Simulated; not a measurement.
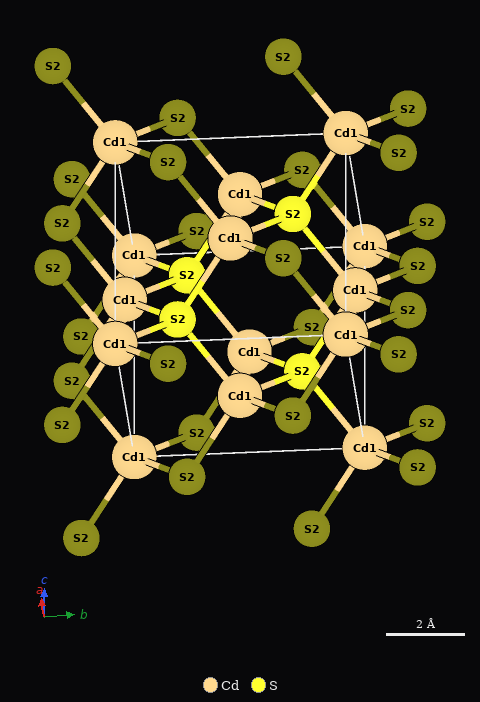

The input geometry (ball-and-stick view of the cell 4 times as large as that of the calculation, set on its symmetry axes, seen at an oblique angle; neighbours outside the cell are drawn fainter; atoms are numbered from 1 in the order of the input). Near neighbours in the crystal (not all of them lie inside the picture): Cd has 4 S at 2.57 Å; S has 4 Cd at 2.57 Å.

# Single-point calculation, with input and output: CdS

- system: CdS (F-43m, 2 atoms in the cell)
- method: DFT, PBE, plane waves, PAW, no spin polarisation

The structure derives from an entry of the Crystallography Open Database. Figures and captions count atoms from 1; the log counts them from 0 in places.

### Input file
```yaml
crystal:
  lattice:
    - [0.0, 2.965634624, 2.965634624]
    - [2.965634624, 0.0, 2.965634624]
    - [2.965634624, 2.965634624, 0.0]
  atoms:
    - { symbol: Cd, position: [0.0, 0.0, 0.0] }
    - { symbol: S, position: [0.25, 0.25, 0.25] }
basis:
  ecutwfc: 420
kpoints:
  mp_grid: { grid: [4, 4, 4] }
  band_path:
    path:
      - [[0.0, 0.0, 0.0], [-0.5, -0.5, 0.0], [-0.375, -0.375, 0.25]]
      - [[-0.375, 0.0, 0.375], [0.0, 0.0, 0.0], [0.0, 0.0, 0.5], [-0.5, -0.25, 0.25], [-0.5, -0.5, 0.0]]
    npoints: 14
hamiltonian:
  xc: pbe
scf:
  occupations: { method: fixed }
  n_extra_bands: 6
output:
  forces: true
  stress: true
  eigenvalues: true
  populations: true
  dos: { projected: true, de: 0.02, nscf_kmesh: { grid: [6, 6, 6] } }
  bader: true
  write_density: true
  write_potential: true
  elf: true
  volumetric_format: npy
```

Run as:
```bash
dft run input.yaml --threads 1 --pin off --max-ram 2560MiB --backend cpu --events-out ev --progress --plain --runs-dir out
```

### Log
```
scf.n_extra_bands = 6 over 13 filled bands (N_el = 26.0): the run solves 19 bands
Engine: dft, x86_64-unknown-linux-gnu
Pseudopotentials: kind: paw
Pseudopotential: Cd, paw, valence charge 20, recommended cutoff 420 eV (normal), Cd.paw
Pseudopotential: S, paw, valence charge 6, recommended cutoff 420 eV (normal), S.paw
Functional definition: PBE
  parameter kappa = 0.804
  parameter beta = 0.06672455060314922
  exchange = pbe_x(kappa = kappa, mu = beta*pi^2/3)
  correlation = pbe_c(beta = beta)
Crystal: 2 atoms, lattice volume = 52.165 Å³
Basis set: ecut = 420 eV, 965 PW (Γ), exchange–correlation on 60×60×60 points (8 copies of the dense FFT grid, shifted against one another)
Bands: 19, of which v1, the nominal top of the filled ones, is band 13 counted from 1 (12 counted from 0)
Symmetry: 24 space group operations
Space group: F-43m (ITA 216), of the structure as read, at distance tolerance 3.7e-5 Å
k-points: 8 of 64 (time reversal used)
Non-local potential: Cd, projectors of the file, l = 0: 3, l = 1: 2, l = 2: 2, l = 3: 1
Non-local potential: S, projectors of the file, l = 0: 2, l = 1: 2, l = 2: 2
PAW form: soft (Blöchl's): semilocal exchange-correlation on the pseudo side does not see the compensation charge
PAW one-centre angular grid: Cd, 590 points (default); XC on 64 Gauss nodes
PAW one-centre angular grid: S, 110 points (default); XC on 64 Gauss nodes
Initial density: superposition of atomic densities (neutral atoms: chi_scale 0, normalization atom), corrected by the library's trained network
Initial wavefunctions: pseudopotential atomic-orbital guess
Functional: x = pbe(κ = 0.804, μ = 0.2195149727645171), c = pbe(β = 0.06672455060314922)
SCF iter   1: F=—  HF=-9157.797010 eV  |F-HF|=—  |Δ(HF+E_count)|=         —  Δρ=5.77e-4  dr2=1.67e-4  ethr=1.77e-3  ⟨swp⟩=5.0  Hψ=635  notcnv=0  defer=30
preconditioner: auto → none  [insulator: Δε(μ)=1.029 eV  Ē_g=13.778 eV  n_scr=14 (ndim 8)  ℏωp=21.8 eV  f_vac=0.143  ε∞_Penn≈3.5]
SCF iter   2: F=—  HF=-9157.797636 eV  |F-HF|=—  |Δ(HF+E_count)|=   6.26e-4  Δρ=2.43e-4  dr2=1.90e-5  ethr=6.44e-7  ⟨swp⟩=2.5  Hψ=346  notcnv=0  defer=30
SCF iter   3: F=—  HF=-9157.797662 eV  |F-HF|=—  |Δ(HF+E_count)|=   2.58e-5  Δρ=1.12e-4  dr2=2.67e-6  ethr=7.31e-8  ⟨swp⟩=2.5  Hψ=211  notcnv=0  defer=28
SCF iter   4: F=—  HF=-9157.797681 eV  |F-HF|=—  |Δ(HF+E_count)|=   1.93e-5  Δρ=3.96e-5  dr2=5.43e-7  ethr=1.03e-8  ⟨swp⟩=2.0  Hψ=216  notcnv=0  defer=30
iter 5 did not close the SCF: its close was put off for the readings that it lacked (scf_convergence_deferred on its scf_iter line)
SCF iter   5: F=-9157.797681 eV  HF=-9157.797681 eV  |F-HF|=3.77e-8  |Δ(HF+E_count)|=   1.10e-7  Δρ=1.29e-5  dr2=9.17e-8  ethr=2.09e-9  ⟨swp⟩=2.1  Hψ=213  notcnv=0  defer=30
SCF iter   6: F=-9157.797681 eV  HF=-9157.797681 eV  |F-HF|=3.57e-9  |Δ(HF+E_count)|=   1.51e-8  Δρ=7.09e-6  dr2=1.92e-8  ethr=3.53e-10  ⟨swp⟩=10.6  Hψ=1091  notcnv=0
SCF 1 converged in 6 iterations: F = -9157.797681 eV  dr2 = 1.92e-8
  greatest PAW one-centre occupation: 1.000 electrons in one spin orbital (limit 2), on the Cd atom at site 0 (counted from 0), in its partial waves of l = 0
NSCF: frozen V_eff on 86 k-points
NSCF: frozen V_eff on 16 k-points
SCF converged after 6 iterations
Free energy (F): -9157.797681 eV
Harris-Foulkes:  -9157.797681 eV  (|F-HF|=3.57e-9)
Internal energy: -9157.797681 eV  (E = F + TS)
E sigma→0 (E₀):  -9157.797681 eV
Fermi energy:    6.244589 eV
--- Per-component energies (eV) ---
  E_band       = -521.167838
  E_kinetic    = 610.960574
  E_local      = -4086.601190  (includes V_loc(G=0)·N_el)
  E_nonlocal   = 62.198998
  E_hartree    = 1873.162719
  E_xc         = -273.402572
  E_vxc        = -308.434005  (∫ρ·V_xc dr)
  E_paw        = -4683.951047  (= ΣΔE_a)
  E_vpaw       = -545.615756  (= ΣTr[D̂ρ^β])
  E_aug_tail   = 0.000015  (compensation charges beyond the density's cutoff)
  E_ewald      = -2660.165179
  E_smearing   = -0.000000  (= −TS)
  E_closure    = 0.000000  (closes the sum)
  Σ components = -9157.797681   (vs F -9157.797681, Δ=0.00e0)
--- Forces (eV/Å), atoms counted from 1 ---
  atom   1  Cd     0.00000000    -0.00000000    -0.00000000
  atom   2  S     -0.00000000     0.00000000     0.00000000
  max |Σ_I F_I| component: 8.33e-17 eV/Å
--- Stress (GPa, compression-positive) ---
        0.006473       0.000000       0.000000
        0.000000       0.006473       0.000000
       -0.000000       0.000000       0.006473
  P = ⅓ Tr σ = 0.0065 GPa (0.065 kbar)
--- Band table (eV; the first three rows and the last of 8) ---
  k-point 0: bands = ["-94.9923", "-56.0641", "-56.0641", "-56.0641", "-5.8242", "-1.3325", "-1.3325", "-1.3325", "-0.9198", "-0.9198", "6.2446", "6.2446", "6.2446", "7.2692", "12.7607", "12.7607", "12.7607", "17.4014", "17.5389"]
  k-point 1: bands = ["-94.9923", "-56.0643", "-56.0641", "-56.0641", "-5.6328", "-1.2704", "-1.2704", "-1.1021", "-0.9159", "-0.9159", "3.8653", "5.8845", "5.8845", "8.9034", "12.4520", "13.2365", "13.2365", "16.7438", "16.7438"]
  k-point 2: bands = ["-94.9923", "-56.0646", "-56.0642", "-56.0642", "-5.4418", "-1.2276", "-1.2276", "-0.8872", "-0.8872", "-0.5805", "2.1347", "5.5617", "5.5617", "9.1659", "13.2173", "13.2173", "13.5458", "17.1230", "18.4765"]
  k-point 7: bands = ["-94.9923", "-56.0645", "-56.0644", "-56.0643", "-5.3250", "-1.1253", "-1.1159", "-0.9532", "-0.9108", "-0.3646", "2.5725", "4.1916", "4.2274", "11.4429", "11.6710", "13.3525", "14.2749", "16.9874", "19.1276"]
--- Löwdin populations: 2 sites ---
  site symbol       q [e]
     0     Cd     18.7361
     1      S      7.0769
  spilling = 0.007192 (of n_electrons = 26.000000)
--- Bader charges: 2 sites ---
  site symbol  charge [e]  shift [e]
     0     Cd      0.8645     0.0032
     1      S     -0.8645     0.0032
  estimated error of the sums over rays = 1.6e-4 e
```

### File bader_charges.tsv
```
# site	symbol	x_ang	y_ang	z_ang	partial_charge_e	electrons	volume_ang3	relative_density_drop	shared_charge_e	partial_wave_shift_e
# quadrature_error_electrons = 1.6e-4
0	Cd	0.0000	0.0000	0.0000	0.86451	47.13549	21.95	-	0.86451	0.00317
1	S	1.4828	1.4828	1.4828	-0.86451	16.86451	30.21	-	-0.86451	0.00317
```

### Results in brief

- outcome: converged
- space group (tolerance 0.01 Å): F-43m (216)
- electrons treated: 26
- free energy: −9157.7977 eV
- Fermi energy: 6.245 eV
- gap on the k-point mesh: 1.02 eV
- gap on the band path: 1.02 eV
- pressure: 0.01 GPa
- largest force (length of the vector): under 0.001 eV/Å
- hardware: 1 thread of Intel Xeon (Sapphire Rapids), 16 GiB of memory available, shared host
- wall time: 16 s
- peak memory: 0.38 GiB

### Notes

These settings are looser than, or depart from, a standard set-up, so the numbers are not reference values for this system.
